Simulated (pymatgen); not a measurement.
# LiGa: X-ray and neutron lines compared

LiGa, cubic, space group Fd3̄m (No. 227); a = 6.169 Å. The two patterns below are simulations from the same structure, for Cu Kα radiation (1.5418 Å) and neutrons of 2.0775 Å (without magnetic scattering). The axis d doesn’t depend on the wavelength, so lines of the same planes stand at the same place.

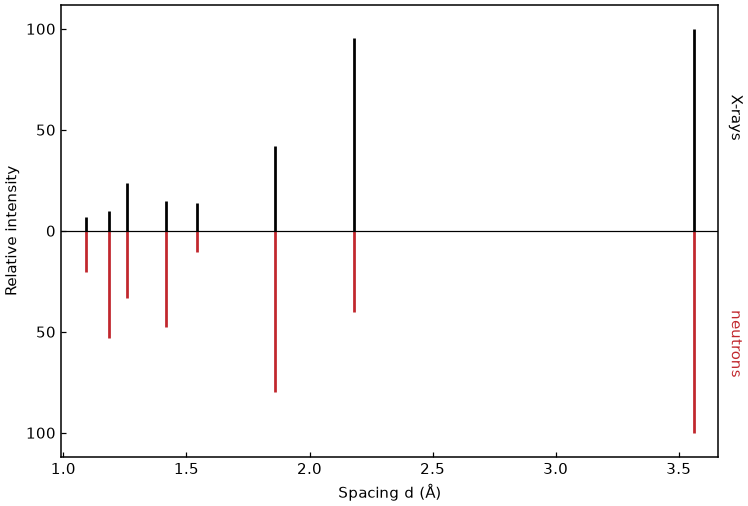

(111), at d = 3.562 Å, is the strongest line with both in the range shown. (511) goes from 10 % with X-rays to 53 % with neutrons. (220) goes from 95 % with X-rays to 40 % with neutrons. X-rays scatter from electrons, so Ga with 31 of them outweighs Li with 3, and the atoms' scattering falls off towards small d. Neutrons scatter from nuclei, without such a fall-off, and with scattering lengths that have nothing to do with the number of electrons: 7.3 fm for Ga and −1.9 fm for Li. The negative sign of Li means a phase opposite to that of the other nuclei. The X-ray pattern was computed with B factors of 1.2 to 1.6 Å², the neutron pattern with B factors of 1.4 to 2.5 Å². Both patterns are scaled to their strongest line in the range shown; lines under about 1 % are missing.

Wall times of the underlying runs (pymatgen, LiGa), all on 1 thread of Arm Neoverse V2, shared host:

| run | wall time |
| --- | --- |
| X-ray powder pattern | 1.6 s |
| neutron powder pattern | 1.6 s |
